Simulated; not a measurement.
# C10H22S: single points with varied inputs, part 2 of 2

Gaussian basis; the settings change from run to run. Earlier steps stand in the parts before.

**9. wB97X-V/aug-cc-pVDZ**

This run has charge +1, multiplicity 2, coordinates scaled by 0.96, the search for lower states set to light.

Contents of in.yaml:

```yaml
crystal:
  periodic: [false, false, false]
  atoms:
    - {symbol: C, position_ang: [-2.082197, 2.427822, -1.550107]}
    - {symbol: C, position_ang: [-0.854667, 2.112787, -0.826293]}
    - {symbol: C, position_ang: [-1.070050, 1.644819, 0.541306]}
    - {symbol: C, position_ang: [-1.809564, 0.390459, 0.630990]}
    - {symbol: C, position_ang: [-1.836308, -0.175201, 1.975893]}
    - {symbol: S, position_ang: [-0.302431, -0.700459, 2.598085]}
    - {symbol: C, position_ang: [-0.014331, -2.146194, 1.664828]}
    - {symbol: C, position_ang: [1.263130, -2.129529, 0.958003]}
    - {symbol: C, position_ang: [1.319839, -1.174346, -0.139937]}
    - {symbol: C, position_ang: [2.618381, -1.121394, -0.801023]}
    - {symbol: C, position_ang: [2.652954, -0.159077, -1.895904]}
    - {symbol: H, position_ang: [-1.873707, 2.810178, -2.504156]}
    - {symbol: H, position_ang: [-2.648422, 3.147535, -1.035473]}
    - {symbol: H, position_ang: [-2.687922, 1.580971, -1.677773]}
    - {symbol: H, position_ang: [-0.241865, 2.966439, -0.798834]}
    - {symbol: H, position_ang: [-0.311319, 1.383145, -1.355885]}
    - {symbol: H, position_ang: [-0.140765, 1.517914, 1.015465]}
    - {symbol: H, position_ang: [-1.580593, 2.385791, 1.089783]}
    - {symbol: H, position_ang: [-1.395456, -0.310451, -0.035666]}
    - {symbol: H, position_ang: [-2.804725, 0.532988, 0.320909]}
    - {symbol: H, position_ang: [-2.165771, 0.543497, 2.667596]}
    - {symbol: H, position_ang: [-2.506744, -0.980194, 2.034687]}
    - {symbol: H, position_ang: [-0.808086, -2.250560, 0.986154]}
    - {symbol: H, position_ang: [-0.055888, -2.962104, 2.321892]}
    - {symbol: H, position_ang: [1.448751, -3.099289, 0.591398]}
    - {symbol: H, position_ang: [2.034339, -1.924933, 1.643937]}
    - {symbol: H, position_ang: [1.076616, -0.219320, 0.226021]}
    - {symbol: H, position_ang: [0.579002, -1.416732, -0.849560]}
    - {symbol: H, position_ang: [2.868926, -2.077988, -1.161578]}
    - {symbol: H, position_ang: [3.355697, -0.876236, -0.091458]}
    - {symbol: H, position_ang: [1.943223, -0.398550, -2.631969]}
    - {symbol: H, position_ang: [2.436154, 0.809373, -1.553062]}
    - {symbol: H, position_ang: [3.593800, -0.131153, -2.358255]}
basis:
  gaussian: {orbitals: aug-cc-pVDZ}
total_charge: 1
magnetization: {spin_polarized: true, initial_magnetization: 1}
hamiltonian: {xc: {name: wB97X-V}}
scf: {lower_state_search: light}
```

Launch:

```bash
dft run in.yaml --threads 11 --pin off --events-out ev --progress --plain --max-ram 174080MiB --backend cuda --devices 0, --max-vram 75GiB
```

Standard output, cut to the lines that bear on the results:

```text
Functional definition: wB97X-V
  name "wB97X-V"
  cite "Mardirossian & Head-Gordon, Phys. Chem. Chem. Phys. 16, 9904 (2014) doi:10.1039/C3CP54374A"
  cite "Becke, J. Chem. Phys. 107, 8554 (1997) doi:10.1063/1.475007"
  cite "Vydrov & Van Voorhis, J. Chem. Phys. 133, 244103 (2010) doi:10.1063/1.3521275"
[...]
      + integral(e_c_pw_opposite_spin*poly(b97_u_opposite, cos0, cos1)) + vv10(b, c)
4099 factors; their error is unknown
1761 factors; integrals over basis functions are off by at most 2.2e-6 eV
[...]
mean field -21552.19188204 eV, -792.0284430645 hartree, gradient 8.8e-5 eV, S^2 0.753912; 0 other end points of the search recorded, 0 dependent functions left out
reference -21552.19187513 eV, -792.0284428108 hartree; 49, 48 occupied and 406, 407 virtual orbitals, 4099 factors
Total energy: -21552.19187513 eV, -792.0284428108 hartree
```

Wall time 8 s (1 × H100 with 11 threads of AMD EPYC 7R13, shared host).

⟨S²⟩ 0.754.

**10. B3LYP/aug-pcseg-2**

Set apart from the defaults: atoms shaken by 0.08 Å, D3(BJ) dispersion.

Contents of in.yaml:

```yaml
crystal:
  periodic: [false, false, false]
  atoms:
    - {symbol: C, position_ang: [-2.119220, 2.525183, -1.623542]}
    - {symbol: C, position_ang: [-0.879548, 1.998960, -0.913767]}
    - {symbol: C, position_ang: [-1.187728, 1.674212, 0.622282]}
    - {symbol: C, position_ang: [-1.951414, 0.419316, 0.694852]}
    - {symbol: C, position_ang: [-1.947884, -0.164555, 1.980452]}
    - {symbol: S, position_ang: [-0.435956, -0.703615, 2.650719]}
    - {symbol: C, position_ang: [0.165623, -2.291996, 1.750281]}
    - {symbol: C, position_ang: [1.363683, -2.154577, 1.148919]}
    - {symbol: C, position_ang: [1.497171, -1.236812, -0.044129]}
    - {symbol: C, position_ang: [2.569718, -1.161384, -0.906204]}
    - {symbol: C, position_ang: [2.641131, -0.201984, -2.057991]}
    - {symbol: H, position_ang: [-1.853278, 3.058660, -2.685861]}
    - {symbol: H, position_ang: [-2.748999, 3.241664, -1.082546]}
    - {symbol: H, position_ang: [-2.770409, 1.584302, -1.801436]}
    - {symbol: H, position_ang: [-0.157745, 3.090938, -0.750764]}
    - {symbol: H, position_ang: [-0.203818, 1.570512, -1.330459]}
    - {symbol: H, position_ang: [-0.228160, 1.624209, 1.046514]}
    - {symbol: H, position_ang: [-1.641500, 2.432101, 1.125359]}
    - {symbol: H, position_ang: [-1.471166, -0.459414, 0.060302]}
    - {symbol: H, position_ang: [-2.938921, 0.434334, 0.288988]}
    - {symbol: H, position_ang: [-2.256436, 0.606584, 2.808351]}
    - {symbol: H, position_ang: [-2.658342, -1.064299, 1.893622]}
    - {symbol: H, position_ang: [-0.679468, -2.298608, 0.951749]}
    - {symbol: H, position_ang: [0.000876, -3.113009, 2.313529]}
    - {symbol: H, position_ang: [1.457672, -3.282412, 0.521378]}
    - {symbol: H, position_ang: [2.236357, -1.987399, 1.699970]}
    - {symbol: H, position_ang: [1.088288, -0.279318, 0.234572]}
    - {symbol: H, position_ang: [0.492521, -1.529616, -0.787907]}
    - {symbol: H, position_ang: [3.017259, -2.063518, -1.212455]}
    - {symbol: H, position_ang: [3.326103, -0.900904, -0.114193]}
    - {symbol: H, position_ang: [1.955905, -0.428855, -2.671287]}
    - {symbol: H, position_ang: [2.635872, 0.867334, -1.668544]}
    - {symbol: H, position_ang: [3.742472, 0.007008, -2.402261]}
basis:
  gaussian: {orbitals: aug-pcseg-2}
hamiltonian: {xc: {name: B3LYP}, dispersion: d3bj}
```

The command is unchanged.

Standard output, cut to the lines that bear on the results:

```text
Functional definition: B3LYP
  name "B3LYP"
  cite "Stephens, Devlin, Chabalowski & Frisch, J. Phys. Chem. 98, 11623 (1994) doi:10.1021/j100096a001"
  cite "Becke, Phys. Rev. A 38, 3098 (1988) doi:10.1103/PhysRevA.38.3098"
  cite "Lee, Yang & Parr, Phys. Rev. B 37, 785 (1988) doi:10.1103/PhysRevB.37.785"
  cite "Vosko, Wilk & Nusair, Can. J. Phys. 58, 1200 (1980) doi:10.1139/p80-159"
[...]
3717 factors; their error is unknown
[...]
mean field -21563.89623329 eV, -792.4585700397 hartree, gradient 3.8e-5 eV, S^2 0.000000; 0 other end points of the search recorded, 6 dependent functions left out
reference -21563.89674892 eV, -792.4585889885 hartree; 49, 49 occupied and 961, 961 virtual orbitals, 3717 factors
Total energy: -21565.41882834 eV, -792.5145243756 hartree
```

Run time: 8.5 s. Hardware: 1 × H100 with 11 threads of AMD EPYC 7R13, shared host.

**11. All runs side by side**

```csv
level,charge,multiplicity,geometry,functions,energy (eV),time
B97/def2-TZVPP,0,1,relaxed,660,-21564.603,15 s
HSE06/x2c-TZVPPall,0,1,relaxed,660,-21585.439,13 s
SVWN5/def2-mTZVP,0,1,relaxed,278,-21429.453,3.7 s
PBE0/def2-SVPD,1,2,relaxed,403,-21530.749,9.5 s
B97/def2-TZVPP,0,1,relaxed,660,-21564.603,7.5 s
revPBE/def2-TZVPP,0,1,scaled,660,-21556.353,14 s
wB97X-V/def2-TZVP,-1,2,relaxed,479,-21562.489,18 s
wB97X-V/aug-cc-pVDZ,1,2,scaled,455,-21552.192,8 s
B3LYP/aug-pcseg-2,0,1,shaken,1016,-21565.419,8.5 s
```

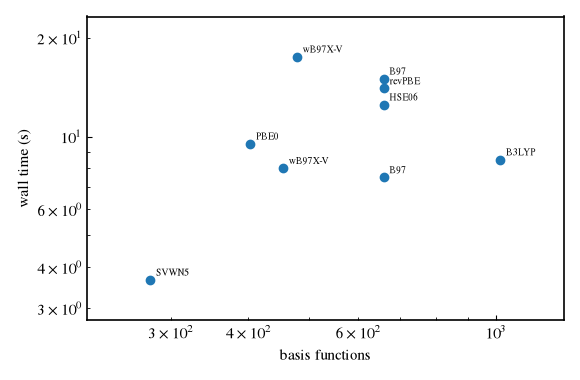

Wall time against the number of basis functions (shared host).

**12. Results**

What follows sums up all 2 parts.

| quantity | value |
| --- | --- |
| runs | 9 |
| quickest | SVWN5/def2-mTZVP, 3.7 s |
| slowest | wB97X-V/def2-TZVP, 18 s |
| spread of total energies, same state and geometry | 156.0 eV |

In words: Run time spans a factor of 5, from SVWN5/def2-mTZVP to wB97X-V/def2-TZVP. The jobs differ in tasks and options as well as level. Total energies at one charge and spin differ by 156 eV between levels, so only differences within one level mean anything. Some of these runs are scalar-relativistic and others not, which shifts the totals of all-electron atoms past neon by eV; core potentials, where a basis has them, take the core out of the total altogether. At the PBE0-D4/def2-TZVP geometry and in the same state, runs without warnings or point charges leave forces up to 0.51 eV/Å (B97/def2-TZVPP), against 5.9 eV/Å where the atoms were moved.
